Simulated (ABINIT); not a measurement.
# Infrared lines of CdTe

CdTe, cubic, space group F4̄3m (No. 216); a = 6.415 Å. Zone-centre modes computed with LDA in ABINIT, at the computed lattice constants. Each line is drawn with a width of 4 cm⁻¹, chosen for the plot; the lines are those of transverse modes, and the longitudinal ones of polar modes lie higher.

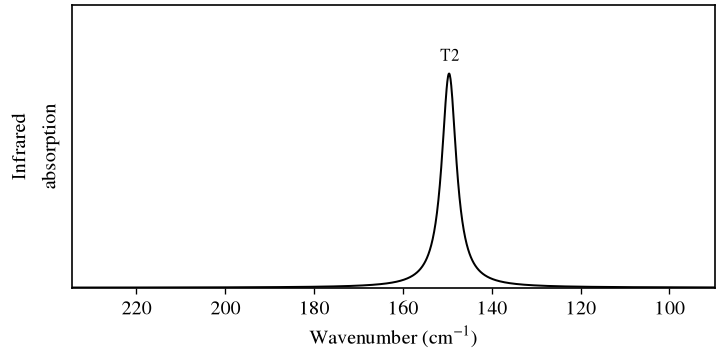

With two atoms in the primitive cell there are 3 optical modes. The two transverse ones lie at 149.6 cm⁻¹; the longitudinal one is lifted by its electric field. The vibrations raise the dielectric constant from 9.32 (electrons alone) to 11.93. By the Lyddane–Sachs–Teller relation the longitudinal partner of the single infrared mode then lies at 169 cm⁻¹.

Wall times in the study that this comes from, which may hold more runs than are used here (ABINIT, LDA, CdTe, 2 atoms, k-mesh 4×4×4, cutoff 18 Ha), on shared hosts:

| run | hardware | wall time |
| --- | --- | --- |
| single point | 2 MPI ranks of Intel Xeon at 2.70GHz | 19 s |
| zone-centre linear response | 2 MPI ranks of Intel Xeon at 2.70GHz | 20 min |
| zone-centre analysis | 1 thread of Intel Xeon at 2.70GHz | 0.74 s |

Each time is that of one step. Some steps read the files of earlier runs, which need not all be listed here.
